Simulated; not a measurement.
# Single-point calculation, with input and output: CuRh₂O₄

- system: CuRh₂O₄ (I4₁/amd, 14 atoms in the cell)
- method: DFT r2SCAN, scalar-relativistic, plane waves, PAW, no spin polarisation

The structure derives from an entry of the Crystallography Open Database.

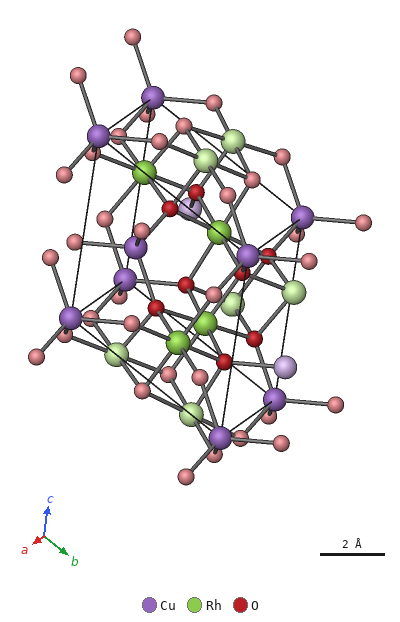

Fig. 1: The input geometry (ball-and-stick view of the cell of the calculation, seen slightly off an axis; neighbours outside the cell are drawn fainter). Near neighbours in the crystal (not all of them lie inside the picture): Cu has 4 O at 2.00 Å; Rh has 6 O at 2.04 Å; O has 1 Cu at 2.00 Å and 3 Rh at 2.04 Å.

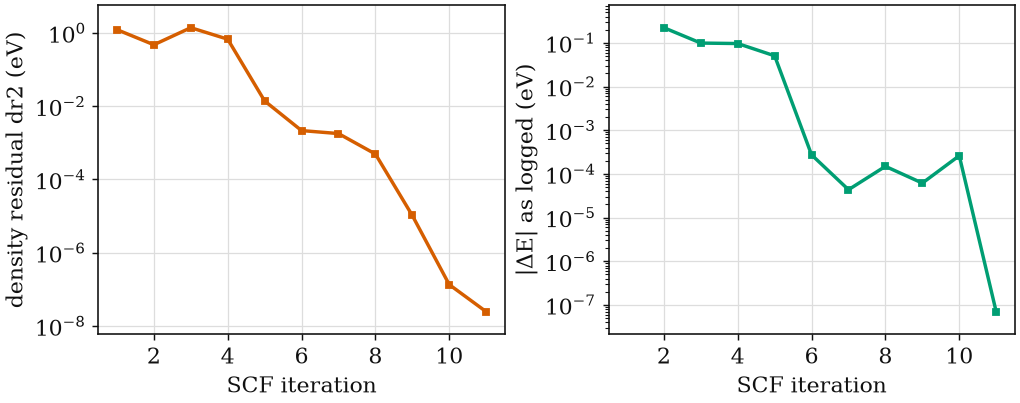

Fig. 2: Convergence of the self-consistent field: density residual dr2 and size of the energy change against the SCF iteration. The residual comes down, with one marked jump up, by a factor of about 3, at step 3.

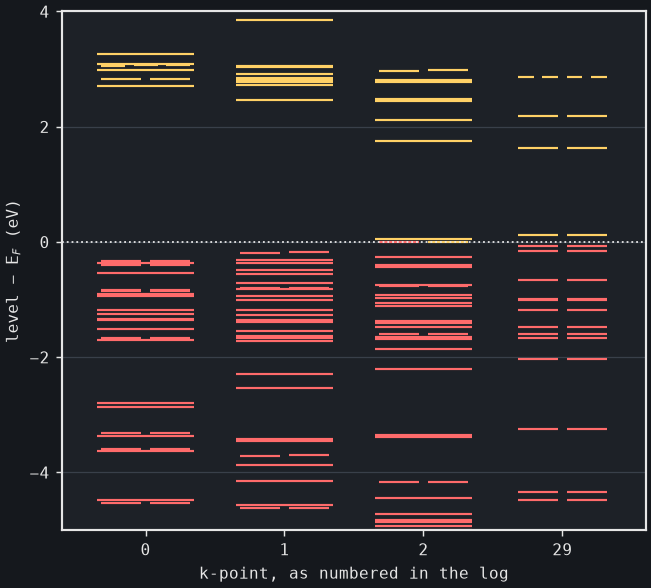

Fig. 3: Kohn–Sham levels near the Fermi level (dotted) at the few k-points that the log prints; levels within 0.02 eV of each other stand side by side. The system is metallic on the full mesh.

The input and output of the run follow.

**Input file**
```yaml
crystal:
  lattice:
    - [-2.9855978759, 2.9855978759, 4.3146148523]
    - [2.9855978759, -2.9855978759, 4.3146148523]
    - [2.9855978759, 2.9855978759, -4.3146148523]
  atoms:
    - { symbol: Cu, position: [0.0, 0.0, 0.0] }
    - { symbol: Cu, position: [0.75, 0.25, 0.5] }
    - { symbol: Rh, position: [0.875, 0.625, 0.25] }
    - { symbol: Rh, position: [0.375, 0.625, 0.25] }
    - { symbol: Rh, position: [0.375, 0.625, 0.75] }
    - { symbol: Rh, position: [0.375, 0.125, 0.75] }
    - { symbol: O, position: [0.6208674547, 0.3893683646, 0.23149909] }
    - { symbol: O, position: [0.1393683646, 0.4078692746, 0.26850091] }
    - { symbol: O, position: [0.1578692746, 0.3893683646, 0.76850091] }
    - { symbol: O, position: [0.1393683646, 0.8708674547, 0.73149909] }
    - { symbol: O, position: [0.1291325453, 0.8606316354, 0.26850091] }
    - { symbol: O, position: [0.6106316354, 0.3791325453, 0.76850091] }
    - { symbol: O, position: [0.5921307254, 0.8606316354, 0.73149909] }
    - { symbol: O, position: [0.6106316354, 0.8421307254, 0.23149909] }
basis:
  ecutwfc: 500
  ecutrho_ratio: 4
kpoints:
  mp_grid: { grid: [6, 6, 6] }
hamiltonian:
  xc: r2scan
scf:
  occupations: { method: gaussian, width: 0.05 }
output:
  forces: true
  stress: true
  eigenvalues: true
```

Launched with:
```bash
dft run input.yaml --threads 8 --pin off --max-ram 22528MiB --backend cpu --events-out ev --progress --plain --runs-dir out
```

**The program's output**
```
Engine: dft, x86_64-unknown-linux-gnu
Pseudopotentials: kind: paw
Pseudopotential: Cu, paw, valence charge 19, recommended cutoff 500 eV (meta_gga), Cu.paw
Pseudopotential: Rh, paw, valence charge 17, recommended cutoff 500 eV (meta_gga), Rh.paw
Pseudopotential: O, paw, valence charge 6, recommended cutoff 500 eV (meta_gga), O.paw
Functional definition: r2SCAN
  parameter k0 = 0.174
  parameter k1 = 0.065
  parameter a1 = 4.9479
  exchange = r2scan_x(k0 = k0, k1 = k1, a1 = a1)
  correlation = r2scan_c
Crystal: 14 atoms, lattice volume = 153.838 Å³
Basis set: ecut = 500 eV, 3863 PW (Γ), exchange–correlation on 180×180×180 points (64 copies of the dense FFT grid, shifted against one another)
Bands: 93, of which v1, the nominal top of the filled ones, is band 77 counted from 1 (76 counted from 0)
Symmetry: 16 space group operations
Space group: I41/amd (ITA 141), of the structure as read, at distance tolerance 5.4e-5 Å
k-points: 30 of 216
Non-local potential: Cu, projectors of the file, l = 0: 3, l = 1: 2, l = 2: 3, l = 3: 1
Non-local potential: Rh, projectors of the file, l = 0: 3, l = 1: 2, l = 2: 2, l = 3: 1
Non-local potential: O, projectors of the file, l = 0: 2, l = 1: 2, l = 2: 1
PAW form: soft (Blöchl's): semilocal exchange-correlation on the pseudo side does not see the compensation charge
PAW frozen core: Cu, regenerated for the run's functional (the file was generated under x = pbe(κ = 0.804, μ = 0.2195149727645171), c = pbe(β = 0.06672455060314922))
PAW frozen core: Rh, regenerated for the run's functional (the file was generated under x = pbe(κ = 0.804, μ = 0.2195149727645171), c = pbe(β = 0.06672455060314922))
PAW frozen core: O, regenerated for the run's functional (the file was generated under x = pbe(κ = 0.804, μ = 0.2195149727645171), c = pbe(β = 0.06672455060314922))
PAW one-centre angular grid: Cu, 590 points (default); XC on 160 Gauss nodes
PAW one-centre angular grid: Rh, 590 points (default); XC on 160 Gauss nodes
PAW one-centre angular grid: O, 302 points (default); XC on 160 Gauss nodes
Initial density: superposition of atomic densities (neutral atoms: chi_scale 0, normalization atom), corrected by the library's trained network
Initial wavefunctions: pseudopotential atomic-orbital guess
Functional: x = r2scan, c = r2scan; τ floored in thin density (d = 2e-4 eV/Å³)
SCF iter   1: F=—  HF=-43463.030429 eV  |F-HF|=—  |Δ(HF+E_count)|=         —  Δρ=3.15e-2  dr2=1.23e0  dr2_τ=8.77e-1  ethr=1.77e-3  ⟨swp⟩=5.0  Hψ=9254  notcnv=0  defer=182
preconditioner: auto → LDOS  [metal: Δε(μ)=0.015 eV  Ē_g=10.934 eV  σ=0.050 eV  W_gap=0.16  n_scr=58 (ndim 8)  ℏωp=30.8 eV  f_vac=0.072  D(μ)=21.52/eV (n_scr^D=330)  β→1.0]
SCF iter   2: F=—  HF=-43463.252474 eV  |F-HF|=—  |Δ(HF+E_count)|=   2.22e-1  Δρ=1.24e-2  dr2=4.75e-1  dr2_τ=5.59e-3  ethr=8.00e-4  ⟨swp⟩=2.5  Hψ=4716  notcnv=0  defer=199
SCF iter   3: F=—  HF=-43463.351191 eV  |F-HF|=—  |Δ(HF+E_count)|=   9.87e-2  Δρ=3.34e-2  dr2=1.39e0  dr2_τ=8.80e-3  ethr=3.09e-4  ⟨swp⟩=2.0  Hψ=5182  notcnv=0  defer=199  recentre
SCF iter   4: F=—  HF=-43463.254898 eV  |F-HF|=—  |Δ(HF+E_count)|=   9.63e-2  Δρ=2.12e-2  dr2=6.75e-1  dr2_τ=4.47e-3  ethr=3.09e-4  ⟨swp⟩=2.0  Hψ=3996  notcnv=0  defer=199
SCF iter   5: F=—  HF=-43463.204480 eV  |F-HF|=—  |Δ(HF+E_count)|=   5.04e-2  Δρ=3.34e-3  dr2=1.39e-2  dr2_τ=7.45e-4  ethr=3.09e-4  ⟨swp⟩=2.0  Hψ=2840  notcnv=0  defer=199
SCF iter   6: F=—  HF=-43463.204207 eV  |F-HF|=—  |Δ(HF+E_count)|=   2.73e-4  Δρ=1.33e-3  dr2=2.16e-3  dr2_τ=8.42e-5  ethr=9.00e-6  ⟨swp⟩=1.1  Hψ=2898  notcnv=0  defer=199
SCF iter   7: F=—  HF=-43463.204250 eV  |F-HF|=—  |Δ(HF+E_count)|=   4.35e-5  Δρ=1.20e-3  dr2=1.79e-3  dr2_τ=2.01e-5  ethr=1.40e-6  ⟨swp⟩=1.0  Hψ=2591  notcnv=0  defer=199
SCF iter   8: F=—  HF=-43463.204101 eV  |F-HF|=—  |Δ(HF+E_count)|=   1.49e-4  Δρ=6.38e-4  dr2=4.95e-4  dr2_τ=8.62e-6  ethr=1.17e-6  ⟨swp⟩=1.0  Hψ=2591  notcnv=0  defer=199
SCF iter   9: F=—  HF=-43463.204040 eV  |F-HF|=—  |Δ(HF+E_count)|=   6.16e-5  Δρ=1.16e-4  dr2=1.04e-5  dr2_τ=9.96e-7  ethr=3.21e-7  ⟨swp⟩=2.4  Hψ=3467  notcnv=0  defer=199
SCF iter  10: F=—  HF=-43463.204301 eV  |F-HF|=—  |Δ(HF+E_count)|=   2.61e-4  Δρ=1.18e-5  dr2=1.35e-7  dr2_τ=1.99e-8  ethr=6.72e-9  ⟨swp⟩=2.2  Hψ=3995  notcnv=0  defer=199
SCF iter  11: F=-43463.204301 eV  HF=-43463.204301 eV  |F-HF|=1.23e-8  |Δ(HF+E_count)|=   7.03e-8  Δρ=4.94e-6  dr2=2.46e-8  dr2_τ=1.71e-9  ethr=6.49e-11  ⟨swp⟩=10.1  Hψ=11213  notcnv=0
SCF 1 converged in 11 iterations: F = -43463.204301 eV  dr2 = 2.46e-8
  greatest PAW one-centre occupation: 1.001 electrons in one spin orbital (limit 2), on the Rh atom at site 3 (counted from 0), in its partial waves of l = 1
SCF converged after 11 iterations
Free energy (F): -43463.204301 eV
Harris-Foulkes:  -43463.204301 eV  (|F-HF|=1.23e-8)
Internal energy: -43463.172228 eV  (E = F + TS)
E sigma→0 (E₀):  -43463.188265 eV
Entropy (-TS):   -0.032073 eV (-2.291 meV/atom)
Fermi energy:    12.480835 eV
--- Per-component energies (eV) ---
  E_band       = -1828.024139
  E_kinetic    = 4282.888975
  E_local      = -20434.370170  (includes V_loc(G=0)·N_el)
  E_nonlocal   = 2616.294252
  E_hartree    = 8138.278679
  E_xc         = -1609.050209
  E_vxc        = -2325.956831  (∫ρ·V_xc dr)
  E_paw        = -19063.953836  (= ΣΔE_a)
  E_vpaw       = -2395.098265  (= ΣTr[D̂ρ^β])
  E_aug_tail   = 0.010116  (compensation charges beyond the density's cutoff)
  E_vtau       = 151.636289  (kinetic-family band-sum trace: ∫τ·v_τ [+ j·A + Jᵃ·Aᵃ] dr)
  E_ewald      = -17390.932453
  E_core_change = -2.337581  (= ΣΔE_core)
  E_smearing   = -0.032073  (= −TS)
  E_closure    = -0.000000  (closes the sum)
  Σ components = -43463.204301   (vs F -43463.204301, Δ=0.00e0)
--- Forces (eV/Å), atoms counted from 1 ---
  atom   1  Cu     0.00000000     0.00000000    -0.00000000
  atom   2  Cu    -0.00000000     0.00000000     0.00000000
  atom   3  Rh     0.00000000    -0.00000000    -0.00000000
  atom   4  Rh     0.00000000     0.00000000    -0.00000000
  atom   5  Rh     0.00000000    -0.00000000    -0.00000000
  atom   6  Rh     0.00000000     0.00000000    -0.00000000
  atom   7  O     -0.00000000    -0.00955479     0.00349064
  atom   8  O      0.00955479     0.00000000     0.00349064
  atom   9  O     -0.00000000     0.00955479     0.00349064
  atom  10  O     -0.00955479     0.00000000     0.00349064
  atom  11  O      0.00000000     0.00955479    -0.00349064
  atom  12  O      0.00955479     0.00000000    -0.00349064
  atom  13  O      0.00000000    -0.00955479    -0.00349064
  atom  14  O     -0.00955479    -0.00000000    -0.00349064
  max |Σ_I F_I| component: 6.94e-18 eV/Å
--- Stress (GPa, compression-positive) ---
       -0.089262       0.000000       0.000000
        0.000000      -0.089262      -0.000000
        0.000000      -0.000000      -0.423337
  P = ⅓ Tr σ = -0.2006 GPa (-2.006 kbar)
--- Band table (eV; the first three rows and the last of 30) ---
  k-point 0: bands = ["-102.7262", "-102.7262", "-68.5903", "-68.5716", "-68.5702", "-68.5702", "-58.6404", "-58.6403", "-58.5435", "-58.5435", "-58.5433", "-58.5433", "-35.9071", "-35.7538", "-35.7538", "-35.7407", "-35.6750", "-35.6482", "-35.6251", "-35.6251", "-35.6179", "-35.6084", "-35.5739", "-35.5739", "-8.5101", "-7.6446", "-7.6399", "-7.6399", "-7.2908", "-7.1483", "-7.1483", "-7.1284", "3.9240", "5.0692", "5.0692", "5.0980", "5.7359", "5.7796", "6.1682", "6.4897", "6.4897", "6.6166", "6.7397", "6.7397", "6.7407", "6.7552", "6.7658", "7.9469", "7.9469", "8.0032", "8.8466", "8.8911", "8.8911", "9.1048", "9.1566", "9.1566", "9.6064", "9.6886", "10.7811", "10.8077", "10.8077", "10.9617", "11.1203", "11.1493", "11.2251", "11.3064", "11.5366", "11.5824", "11.6201", "11.6201", "11.6455", "11.6455", "11.9491", "12.0814", "12.0814", "12.1090", "12.1490", "12.1490", "15.1835", "15.3012", "15.3012", "15.4580", "15.5353", "15.5501", "15.5501", "15.5756", "15.7392", "19.5472", "20.7116", "20.7116", "20.8965", "20.8965", "20.9444"]
  k-point 1: bands = ["-102.7262", "-102.7262", "-68.5890", "-68.5715", "-68.5715", "-68.5703", "-58.6404", "-58.6403", "-58.5435", "-58.5435", "-58.5433", "-58.5433", "-35.8931", "-35.7576", "-35.7461", "-35.7328", "-35.6747", "-35.6442", "-35.6343", "-35.6265", "-35.6225", "-35.6110", "-35.5813", "-35.5798", "-8.4224", "-7.6472", "-7.6108", "-7.6085", "-7.3380", "-7.1997", "-7.1872", "-7.1629", "4.1239", "5.1792", "5.2572", "5.2935", "5.7233", "5.8259", "6.1205", "6.2091", "6.4264", "6.4922", "6.5265", "6.7383", "6.7658", "6.7746", "7.2980", "7.8577", "7.8623", "7.9214", "8.3364", "8.6128", "8.7666", "8.7805", "9.0197", "9.0639", "9.9510", "10.1960", "10.7535", "10.8084", "10.8484", "10.9316", "11.0905", "11.1280", "11.2034", "11.2905", "11.4704", "11.5419", "11.6568", "11.6812", "11.6845", "11.7730", "11.9188", "11.9881", "12.1133", "12.1633", "12.2868", "12.2992", "14.9438", "15.2028", "15.2600", "15.2853", "15.3251", "15.3967", "15.5125", "15.5351", "16.3280", "19.6162", "20.6122", "20.6459", "21.0032", "21.0842", "21.6562"]
  k-point 2: bands = ["-102.7262", "-102.7262", "-68.5853", "-68.5752", "-68.5713", "-68.5706", "-58.6404", "-58.6403", "-58.5435", "-58.5435", "-58.5434", "-58.5434", "-35.8559", "-35.7736", "-35.7262", "-35.7142", "-35.6739", "-35.6545", "-35.6384", "-35.6331", "-35.6321", "-35.6114", "-35.5975", "-35.5949", "-8.1908", "-7.6973", "-7.5305", "-7.5127", "-7.4364", "-7.3186", "-7.2866", "-7.2552", "4.6092", "5.2664", "5.6130", "5.6683", "5.7076", "5.9229", "6.0326", "6.1015", "6.3364", "6.4228", "6.4641", "6.8466", "6.8717", "6.8832", "7.4826", "7.5531", "7.6163", "7.6494", "7.7592", "8.0419", "8.3069", "8.3187", "9.1029", "9.1249", "10.2820", "10.6276", "10.7898", "10.8380", "10.8749", "10.8795", "11.0033", "11.0750", "11.1153", "11.3769", "11.4183", "11.5141", "11.5664", "11.7178", "11.7191", "11.7385", "12.0458", "12.0762", "12.2208", "12.4760", "12.4877", "12.5247", "14.2374", "14.5976", "14.9313", "14.9572", "15.2585", "15.2923", "15.4415", "15.4604", "17.7381", "19.6500", "20.8345", "20.8491", "21.3272", "21.4906", "22.8927"]
  k-point 29: bands = ["-102.7262", "-102.7262", "-68.5810", "-68.5810", "-68.5702", "-68.5702", "-58.6404", "-58.6404", "-58.5435", "-58.5435", "-58.5433", "-58.5433", "-35.8089", "-35.8089", "-35.7081", "-35.7081", "-35.6689", "-35.6689", "-35.6490", "-35.6490", "-35.6418", "-35.6418", "-35.5764", "-35.5764", "-7.9142", "-7.9142", "-7.4177", "-7.4177", "-7.4088", "-7.4088", "-7.3851", "-7.3851", "5.0666", "5.0666", "5.6412", "5.6412", "5.8001", "5.8001", "6.3315", "6.3315", "6.6538", "6.6538", "6.6639", "6.6639", "6.8014", "6.8014", "7.1587", "7.1587", "7.1795", "7.1795", "8.0045", "8.0045", "8.1360", "8.1360", "9.2298", "9.2298", "10.4509", "10.4509", "10.8174", "10.8174", "10.8821", "10.8821", "11.0103", "11.0103", "11.2909", "11.2909", "11.4685", "11.4685", "11.4973", "11.4973", "11.8222", "11.8222", "12.3229", "12.3229", "12.4160", "12.4160", "12.5990", "12.5990", "14.1125", "14.1125", "14.6678", "14.6678", "15.3406", "15.3406", "15.3427", "15.3427", "19.0582", "19.0582", "20.9674", "20.9674", "21.6324", "21.6324", "24.0987"]
```

**Summary**

- outcome: converged
- space group (tolerance 0.01 Å): I4₁/amd (141)
- electrons treated: 154
- free energy: −43463.2043 eV
- Fermi energy: 12.481 eV
- gap on the k-point mesh: none (metallic)
- pressure: −0.20 GPa
- largest force (length of the vector): 0.010 eV/Å
- hardware: 8 threads of Intel Xeon @ 2.50GHz (Skylake/Cascade Lake), 64 GiB of memory available, shared host
- wall time: 7.8 s (CPU time 57 s)
- peak memory: 1.6 GiB

The run has no spin polarisation, so a magnetic state may lie lower.
